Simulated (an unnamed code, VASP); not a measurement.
# GaGeTe in two plane-wave programs

Wanted: the spread between two codes on one cell, functional and k mesh.

Method: plane waves, with VASP 6.6.1 beside it; single point at PBEsol, in the unnamed code.

## 1. Starting point

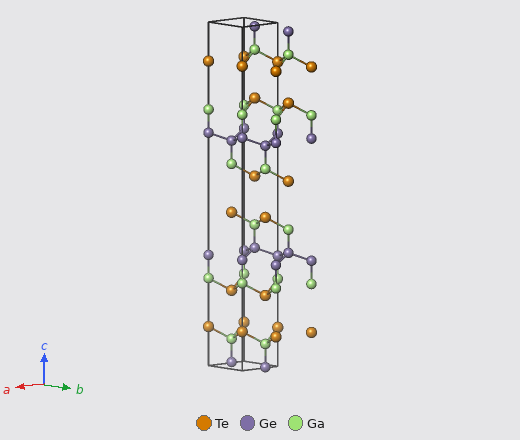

The starting structure, seen from a free direction (tellurium orange, germanium purple, gallium green). 1×2×1 cells are drawn. This picture shows the conventional cell, with its axes. Bonds to atoms that aren't drawn are left out. Some periodic images of atoms are drawn too.

## 2. The unnamed code: single point, PBEsol

The unnamed code runs on its default PAW (the set named soft_2) files.

With cell and atoms fixed, the geometry can't cause a difference; cores, projectors, grids and the points listed under the comparison can.

input.yaml

```yaml
crystal:
  lattice:
    - [2.0360825463, 1.1755328062, 12.0049082522]
    - [-2.0360825463, 1.1755328062, 12.0049082522]
    - [0.0, -2.3510656124, 12.0049082522]
  atoms:
    - { symbol: Te, position: [0.88636525, 0.88636525, 0.88636525] }
    - { symbol: Te, position: [0.11363475, 0.11363475, 0.11363475] }
    - { symbol: Ge, position: [0.67776313, 0.67776313, 0.67776313] }
    - { symbol: Ge, position: [0.32223687, 0.32223687, 0.32223687] }
    - { symbol: Ga, position: [0.74540703, 0.74540703, 0.74540703] }
    - { symbol: Ga, position: [0.25459297, 0.25459297, 0.25459297] }
hamiltonian:
  xc: pbesol
  pseudopotentials: { kind: paw }
kpoints:
  mp_grid: { grid: [6, 6, 6] }
scf:
  occupations: { method: gaussian, width: 0.05 }
  n_extra_bands: 5
output:
  forces: true
  stress: true
  eigenvalues: true
```

Started as:

```bash
$ dft run input.yaml --threads 4 --pin off --max-ram 9216MiB --backend cpu --events-out ev --progress --plain --runs-dir out
```

Numbers of over 12 decimals in the logs are rounded to 6 here.

Output:

```text
basis.fft_grid_basis auto: the FFT boxes are laid along the combinations [[1, 0, -1], [0, 1, -1], [0, 0, 1]] of the cell's own vectors, 4.072, 4.072 and 12.233 Å long. The dense box has 30×30×90 points. Along the cell's own vectors, as sized, it would have 90×90×90, 9.00 times as many. Of the 12 symmetry operations that the crystal satisfies within crystal.symmetry.tolerance (time reversal apart; of a slab, those tha [...]
scf.n_extra_bands = 5 over 43 filled bands (N_el = 86.0): the run solves 48 bands
Engine: dft, aarch64-unknown-linux-gnu
Pseudopotentials: kind: paw
Pseudopotential: Te, paw, valence charge 16, recommended cutoff 420 eV (normal), Te.paw
Pseudopotential: Ge, paw, valence charge 14, recommended cutoff 420 eV (normal), Ge.paw
Pseudopotential: Ga, paw, valence charge 13, recommended cutoff 420 eV (normal), Ga.paw
Functional definition: PBEsol
  exchange = pbesol_x
  correlation = pbesol_c
Crystal: 6 atoms, lattice volume = 172.401 Å³
Basis set: ecut = 420 eV, 3383 PW (Γ), FFT grids on a1−a3, a2−a3, a3, exchange–correlation on 60×60×180 points (8 copies of the dense FFT grid, shifted against one another)
Bands: 48, of which v1, the nominal top of the filled ones, is band 43 counted from 1 (42 counted from 0)
Symmetry: 12 space group operations
Space group: R-3m (ITA 166), of the structure as read, at distance tolerance 5.6e-5 Å
k-points: 32 of 216
Non-local potential: Te, projectors of the file, l = 0: 2, l = 1: 2, l = 2: 2, l = 3: 2
Non-local potential: Ge, projectors of the file, l = 0: 2, l = 1: 2, l = 2: 3, l = 3: 1
Non-local potential: Ga, projectors of the file, l = 0: 2, l = 1: 2, l = 2: 3, l = 3: 1
PAW form: soft (Blöchl's): semilocal exchange-correlation on the pseudo side does not see the compensation charge
PAW frozen core: Te, regenerated for the run's functional, and the local potential with it (the file was generated under x = pbe(κ = 0.804, μ = 0.219515), c = pbe(β = 0.066725))
PAW frozen core: Ge, regenerated for the run's functional, and the local potential with it (the file was generated under x = pbe(κ = 0.804, μ = 0.219515), c = pbe(β = 0.066725))
PAW frozen core: Ga, regenerated for the run's functional, and the local potential with it (the file was generated under x = pbe(κ = 0.804, μ = 0.219515), c = pbe(β = 0.066725))
PAW one-centre angular grid: Te, 590 points (default); XC on 64 Gauss nodes
PAW one-centre angular grid: Ge, 590 points (default); XC on 64 Gauss nodes
PAW one-centre angular grid: Ga, 590 points (default); XC on 64 Gauss nodes
Initial density: superposition of atomic densities (neutral atoms: chi_scale 0, normalization atom), corrected by the library's trained network
Initial wavefunctions: pseudopotential atomic-orbital guess
Functional: x = pbesol(κ = 0.804, μ = 0.123457), c = pbesol(β = 0.046)
SCF iter   1: F=—  HF=-29797.635739 eV  |F-HF|=—  |Δ(HF+E_count)|=         —  Δρ=2.55e-3  dr2=1.62e-2  ethr=1.77e-3  ⟨swp⟩=6.4  Hψ=5862  notcnv=0
preconditioner: auto → Resta (q_TF=auto, 2.430 Å⁻¹)  ε∞=3.6  [insulator: Δε(μ)=0.258 eV  Ē_g=11.879 eV  σ=0.050 eV  W_gap=1.00  n_scr=44 (ndim 8)  ℏωp=19.2 eV  f_vac=0.118  D(μ)=0.00/eV (n_scr^D=0)  ε∞_Penn≈3.6]
SCF iter   2: F=—  HF=-29797.627549 eV  |F-HF|=—  |Δ(HF+E_count)|=   8.19e-3  Δρ=1.38e-3  dr2=4.65e-3  ethr=1.88e-5  ⟨swp⟩=2.2  Hψ=2875  notcnv=0
SCF iter   3: F=—  HF=-29797.627179 eV  |F-HF|=—  |Δ(HF+E_count)|=   3.70e-4  Δρ=3.90e-4  dr2=5.29e-4  ethr=5.41e-6  ⟨swp⟩=2.2  Hψ=2728  notcnv=0  defer=3
SCF iter   4: F=—  HF=-29797.627178 eV  |F-HF|=—  |Δ(HF+E_count)|=   1.07e-6  Δρ=1.73e-4  dr2=1.21e-4  ethr=6.15e-7  ⟨swp⟩=2.0  Hψ=2561  notcnv=0  defer=1
SCF iter   5: F=—  HF=-29797.627214 eV  |F-HF|=—  |Δ(HF+E_count)|=   3.61e-5  Δρ=6.97e-5  dr2=1.74e-5  ethr=1.40e-7  ⟨swp⟩=2.0  Hψ=1762  notcnv=0  defer=3
SCF iter   6: F=—  HF=-29797.627217 eV  |F-HF|=—  |Δ(HF+E_count)|=   3.01e-6  Δρ=2.33e-5  dr2=1.24e-6  ethr=2.02e-8  ⟨swp⟩=2.0  Hψ=2552  notcnv=0  defer=3
SCF iter   7: F=—  HF=-29797.627218 eV  |F-HF|=—  |Δ(HF+E_count)|=   9.75e-7  Δρ=9.34e-6  dr2=1.09e-7  ethr=1.44e-9  ⟨swp⟩=2.0  Hψ=2561  notcnv=0  defer=3
SCF iter   8: F=-29797.627218 eV  HF=-29797.627218 eV  |F-HF|=3.09e-8  |Δ(HF+E_count)|=   7.19e-8  Δρ=4.88e-6  dr2=2.78e-8  ethr=1.16e-10  ⟨swp⟩=9.0  Hψ=6410  notcnv=0
SCF 1 converged in 8 iterations: F = -29797.627218 eV  dr2 = 2.78e-8
  greatest PAW one-centre occupation: 0.998 electrons in one spin orbital (limit 2), on the Te atom at site 1 (counted from 0), in its partial waves of l = 2
SCF converged after 8 iterations
Free energy (F): -29797.627218 eV
Harris-Foulkes:  -29797.627218 eV  (|F-HF|=3.09e-8)
Internal energy: -29797.627216 eV  (E = F + TS)
E sigma→0 (E₀):  -29797.627217 eV
Entropy (-TS):   -0.000002 eV (-0.000 meV/atom)
Fermi energy:    7.285597 eV
--- Per-component energies (eV) ---
  E_band       = -1054.619124
  E_kinetic    = 814.881402
  E_local      = -13415.613890  (includes V_loc(G=0)·N_el)
  E_nonlocal   = 1075.280376
  E_hartree    = 6565.609349
  E_xc         = -532.759362
  E_vxc        = -452.633318  (∫ρ·V_xc dr)
  E_paw        = -17025.533607  (= ΣΔE_a)
  E_vpaw       = -2207.767617  (= ΣTr[D̂ρ^β])
  E_aug_tail   = 0.000010  (compensation charges beyond the density's cutoff)
  E_ewald      = -7283.802950
  E_core_change = 4.311458  (= ΣΔE_core)
  E_smearing   = -0.000002  (= −TS)
  E_closure    = 0.000000  (closes the sum)
  Σ components = -29797.627218   (vs F -29797.627218, Δ=0.00e0)
--- Forces (eV/Å), atoms counted from 1 ---
  atom   1  Te     0.00000000    -0.00000000    -0.01679812
  atom   2  Te     0.00000000     0.00000000     0.01679812
  atom   3  Ge     0.00000000     0.00000000    -0.03155565
  atom   4  Ge     0.00000000    -0.00000000     0.03155565
  atom   5  Ga    -0.00000000    -0.00000000    -0.00505128
  atom   6  Ga    -0.00000000     0.00000000     0.00505128
  max |Σ_I F_I| component: 5.20e-18 eV/Å
--- Stress (GPa, compression-positive) ---
       -0.583074       0.000000      -0.000000
        0.000000      -0.583074      -0.000000
        0.000000      -0.000000      -0.478822
  P = ⅓ Tr σ = -0.5483 GPa (-5.483 kbar)
--- Band table (eV; the first three rows and the last of 32) ---
  k-point 0: bands = [... 39 lower, 6.0704, 6.1414, 6.5578, 6.5578, 7.6004, 8.3776, 8.7156, 9.8434, ... 1 higher]
  k-point 1: bands = [... 39 lower, 5.5538, 5.6046, 6.1645, 6.4199, 8.5375, 8.9839, 9.3264, 9.8370, ... 1 higher]
  k-point 2: bands = [... 39 lower, 4.9260, 5.0075, 5.5546, 6.0056, 7.9744, 8.4807, 8.8900, 9.2501, ... 1 higher]
  k-point 31: bands = [... 39 lower, 5.9973, 6.5748, 6.5748, 7.1765, 7.3947, 7.9539, 8.7006, 9.8561, ... 1 higher]
```

The job ended after 3.6 s (4 threads of Arm Neoverse V2, shared host; peak memory 0.66 GiB).

The run ends at a pressure of -0.55 GPa, with forces up to 0.032 eV/Å.

## 3. VASP: single point, PBEsol

The same cell, functional, mesh and smearing now go to VASP, with its own data sets and cutoff.

Lines of VASP's logs that name or quote its potential files are left out.

INCAR

```
SYSTEM = GaGeTe
PREC = Accurate
ENCUT = 410
EDIFF = 1E-05
NELM = 100
ISMEAR = 0
SIGMA = 0.05
LREAL = .FALSE.
ALGO = Normal
GGA = PS
NBANDS = 40
LORBIT = 11
LWAVE = .FALSE.
LCHARG = .FALSE.
KPAR = 4
```

POSCAR

```
GaGeTe
1.0
    2.0360825463      1.1755328062     12.0049082522
   -2.0360825463      1.1755328062     12.0049082522
    0.0000000000     -2.3510656124     12.0049082522
Te Ge Ga
2 2 2
Direct
    0.8863652500      0.8863652500      0.8863652500
    0.1136347500      0.1136347500      0.1136347500
    0.6777631300      0.6777631300      0.6777631300
    0.3222368700      0.3222368700      0.3222368700
    0.7454070300      0.7454070300      0.7454070300
    0.2545929700      0.2545929700      0.2545929700
```

KPOINTS

```
Automatic mesh
0
Gamma
6 6 6
0 0 0
```

PAW data sets: Te, Ge_d and Ga_d (PBE family, release 64).

Started as:

```bash
$ mpirun -np 4 vasp_std
```

Output:

```text
[banner, memory and clock lines left out]
running    4 mpi-ranks, on    1 nodes
 distrk:  each k-point on    1 cores,    4 groups
 distr:  one band on    1 cores,    1 groups

 POSCAR found type information on POSCAR TeGeGa
 POSCAR found :  3 types and       6 ions
|                                                                             |
|               ----> ADVICE to this user running VASP <----                  |
|                                                                             |
|     You enforced a specific xc type in the INCAR file but a different       |
|     [... a line on the potential file left out ...]
|     I HOPE YOU KNOW WHAT YOU ARE DOING!                                     |
|                                                                             |

 LDA part: xc-table for (Slater+PW92), standard interpolation
 POSCAR, INCAR and KPOINTS ok, starting setup
 FFT: planning ... GRIDC
 FFT: planning ... GRID_SOFT
 FFT: planning ... GRID
 WAVECAR not read
 entering main loop
       N       E                     dE             d eps       ncg     rms          rms(c)
DAV:   1     0.575206055695E+03    0.57521E+03   -0.27961E+04  2992   0.268E+03
DAV:   2     0.827471042505E+02   -0.49246E+03   -0.47585E+03  2632   0.767E+02
DAV:   3    -0.188723127265E+02   -0.10162E+03   -0.10007E+03  2992   0.196E+02
DAV:   4    -0.250578924703E+02   -0.61856E+01   -0.61673E+01  3112   0.574E+01
DAV:   5    -0.252563202855E+02   -0.19843E+00   -0.19839E+00  3256   0.103E+01    0.829E+00
DAV:   6    -0.249189078915E+02    0.33741E+00   -0.43007E-01  3296   0.682E+00    0.472E+00
DAV:   7    -0.248158239376E+02    0.10308E+00   -0.45578E-01  3032   0.398E+00    0.635E-01
DAV:   8    -0.248209500282E+02   -0.51261E-02   -0.11959E-01  3136   0.264E+00    0.548E-01
DAV:   9    -0.248215613474E+02   -0.61132E-03   -0.68204E-03  3256   0.683E-01    0.430E-01
DAV:  10    -0.248216336227E+02   -0.72275E-04   -0.12604E-03  3312   0.230E-01    0.709E-02
DAV:  11    -0.248216018392E+02    0.31783E-04   -0.84298E-04  3280   0.172E-01    0.688E-02
DAV:  12    -0.248216225516E+02   -0.20712E-04   -0.25400E-04  2656   0.966E-02    0.271E-02
DAV:  13    -0.248216307151E+02   -0.81634E-05   -0.14564E-05  2168   0.307E-02
   1 F= -.24821631E+02 E0= -.24821630E+02  d E =-.227097E-05
```

Hardware: 4 MPI ranks of AMD EPYC 9R14 (Zen 4), shared host.

OUTCAR, selected parts (step 3):

```text
ion  position               nearest neighbor table
   1  0.886  0.886  0.886-   6 2.67   6 2.67   6 2.67
   2  0.114  0.114  0.114-   5 2.67   5 2.67   5 2.67
   3  0.678  0.678  0.678-   5 2.44   4 2.48   4 2.48   4 2.48
   4  0.322  0.322  0.322-   6 2.44   3 2.48   3 2.48   3 2.48
   5  0.745  0.745  0.745-   3 2.44   2 2.67   2 2.67   2 2.67
   6  0.255  0.255  0.255-   4 2.44   1 2.67   1 2.67   1 2.67

  LATTYP: Found a trigonal (rhomboedric) cell.
 ALAT       =    12.2329608704
 COS(alpha) =     0.9445938996

 Subroutine GETGRP returns: Found 12 space group operations
 (whereof 12 operations were pure point group operations)

The static configuration has the point symmetry D_3d.

 Found     32 irreducible k-points:

   k-points           NKPTS =     32   k-points in BZ     NKDIM =     32   number of bands    NBANDS=     40

   dimension x,y,z NGX =    84 NGY =   84 NGZ =   84
   dimension x,y,z NGXF=   168 NGYF=  168 NGZF=  168

   ENCUT  =  410.0 eV  30.13 Ry    5.49 a.u.  20.20 20.20 20.20*2*pi/ulx,y,z

   NELECT =      66.0000    total number of electrons

 k-points in reciprocal lattice and weights: Automatic mesh
   0.00000000  0.00000000  0.00000000       0.005
   0.16666667  0.00000000 -0.00000000       0.028
   0.33333333  0.00000000  0.00000000       0.028
   0.50000000  0.00000000 -0.00000000       0.014
   0.16666667  0.16666667 -0.00000000       0.028
   0.33333333  0.16666667  0.00000000       0.056
   0.50000000  0.16666667 -0.00000000       0.056
  -0.33333333  0.16666667  0.00000000       0.056
  -0.16666667  0.16666667  0.00000000       0.028
[...]
-0.33333333  0.50000000  0.33333333       0.028
   0.50000000  0.50000000  0.50000000       0.005

 average (electrostatic) potential at core
       1 -90.1528       2 -90.1528       3 -74.6080       4 -74.6080       5 -66.2651
       6 -66.2651

 E-fermi :   4.3345

 k-point     1 :       0.0000    0.0000    0.0000
  band No.  band energies     occupation
    ...
     29       3.1121      2.00000
     30       3.1121      2.00000
     31       3.1830      2.00000
     32       3.6029      2.00000
     33       3.6029      2.00000
     34       4.6539      0.00000
     35       5.3980      0.00000
     36       5.7454      0.00000
     37       6.8903      0.00000
     38       6.8903      0.00000
    ...

 k-point     2 :       0.1667    0.0000   -0.0000
  band No.  band energies     occupation
    ...
     29       2.4840      2.00000
     30       2.6028      2.00000
     31       2.6449      2.00000
     32       3.2093      2.00000
     33       3.4679      2.00000
     34       5.5819      0.00000
     35       6.0262      0.00000
     36       6.3601      0.00000
     37       6.8799      0.00000
     38       7.4543      0.00000
    ...

 k-point     3 :       0.3333    0.0000    0.0000
  band No.  band energies     occupation
    ...
     29       1.8138      2.00000
     30       1.9647      2.00000
     31       2.0602      2.00000
     32       2.5984      2.00000
     33       3.0561      2.00000
     34       5.0135      0.00000
     35       5.5317      0.00000
     36       5.9202      0.00000
     37       6.2928      0.00000
     38       7.8287      0.00000
    ...

  Total       -0.8001238     -0.8001238     -0.7129758      0.0000000     -0.0000000      0.0000000
  in kB       -7.4357972     -7.4357972     -6.6259039      0.0000000     -0.0000000      0.0000000
  external PRESSURE =      -7.1658328 kB  Pullay stress =       0.0000000 kB

  energy-cutoff  :      410.00
  volume of cell :      172.40
      direct lattice vectors                 reciprocal lattice vectors
     2.036082546  1.175532806 12.004908252     0.245569612  0.141779681  0.027766421
    -2.036082546  1.175532806 12.004908252    -0.245569612  0.141779681  0.027766421
     0.000000000 -2.351065612 12.004908252     0.000000000 -0.283559363  0.027766421

 POSITION                                       TOTAL-FORCE (eV/Angst)
 -----------------------------------------------------------------------------------
      0.00000      0.00000     31.92220         0.000000      0.000000     -0.040421
      0.00000      0.00000      4.09252         0.000000      0.000000      0.040421
      0.00000      0.00000     24.40945         0.000000      0.000000     -0.028334
      0.00000      0.00000     11.60527         0.000000     -0.000000      0.028334
      0.00000      0.00000     26.84563         0.000000     -0.000000     -0.036426
      0.00000      0.00000      9.16910         0.000000      0.000000      0.036426
 -----------------------------------------------------------------------------------
    total drift:                                0.000000      0.000000     -0.000000

  FREE ENERGIE OF THE ION-ELECTRON SYSTEM (eV)
  ---------------------------------------------------
  free  energy   TOTEN  =       -24.8216307151 eV

  energy  without entropy=      -24.8216284441  energy(sigma->0) =      -24.82162958

 total charge
# of ion       s       p       d       tot
------------------------------------------
    1        1.379   2.002   0.028   3.410
    2        1.379   2.002   0.028   3.410
    3        1.126   1.237  10.015  12.377
    4        1.126   1.237  10.015  12.377
    5        0.917   0.730   9.977  11.624
    6        0.917   0.730   9.977  11.624
--------------------------------------------------
tot          6.844   7.937  40.040  54.822

[... 3 further parts left out ...]
```

The gap is read on the k-mesh alone, so it is an upper bound where the band edges lie off the mesh.

## 4. Comparison

Known differences besides the PAW data sets themselves: the data sets hold 86 valence electrons in the unnamed code (default PAW (the set named soft_2) files) and 66 in VASP; the cutoff is 420 eV in the unnamed code and 410 eV in VASP; the unnamed code makes its cores anew for this functional, VASP keeps those of its PBE data sets; VASP leaves aspherical gradient terms in its spheres out (LASPH is not set), the unnamed code keeps them. Total energies have different zeros and are not compared.

Both answers:

| quantity | unnamed code | VASP | difference |
| --- | --- | --- | --- |
| pressure (GPa) | -0.55 | -0.72 | +0.17 |
| gap on the k mesh (eV) | 0.218 | 0.218 | 0.000 |

Forces (eV/Å; atoms numbered as in POSCAR):

```csv
atom,"unnamed code x, y, z","VASP x, y, z"
Te1,"0.000, 0.000, -0.017","0.000, 0.000, -0.040"
Te2,"0.000, 0.000, 0.017","0.000, 0.000, 0.040"
Ge3,"0.000, 0.000, -0.032","0.000, 0.000, -0.028"
Ge4,"0.000, 0.000, 0.032","0.000, 0.000, 0.028"
Ga5,"0.000, 0.000, -0.005","0.000, 0.000, -0.036"
Ga6,"0.000, 0.000, 0.005","0.000, 0.000, 0.036"
```

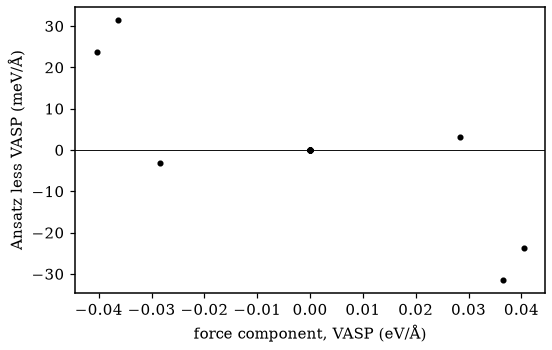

Difference of the force components against their size.

The forces differ by 13 meV/Å r.m.s., which is 64.3 % of the r.m.s. force of 0.02 eV/Å (both taken over all components).

## 5. What moves the difference

The difference is large enough to ask for its cause, so further runs change the set-up of one program at a time, as the table lists.

| run | r.m.s. force difference (meV/Å) |
| --- | --- |
| as above | 13 |
| cores kept as stored, as VASP does, whose cores stay as stored | 13 |
| unnamed code's larger PAW set (cutoff 1300 eV) | 13 |
| norm-conserving potentials (cutoff 1120 eV) | 16 |

Wall times of the further runs, in the table's order: the unnamed code 3.7 s, the unnamed code 31 s and the unnamed code 13 s, on 4 threads of Arm Neoverse V2, shared host.

## 6. Outcome

| Item | Value |
| --- | --- |
| r.m.s. force difference (single point, PBEsol) | 13 meV/Å |

In words: The r.m.s. force difference is 13 meV/Å (single point, PBEsol), beyond the 12 meV/Å picked in this series as the mark of a large difference. For single point, PBEsol: no further run halves the r.m.s. force difference; only the unnamed code's side was varied, and the unnamed code's runs with other potentials lie closer to each other than to VASP, which for this quantity points to VASP's side; this was not tested here. 1 further run on this material is not shown. Differences of this kind measure data sets and numerical settings, not the functional's error against experiment.

[Lines on the potential files, build, host, timing and source positions are cut from VASP's logs without a mark.]

[Logs are printed without paths, hosts, clocks, repeated set-up lines and the standing remarks that a program may print on its own settings, such as how far it seeks lower states.]

[Hosts, paths, dates, database ids (printed as entryN), source tags and the programs' standing remarks are cut or masked in the printed files.]
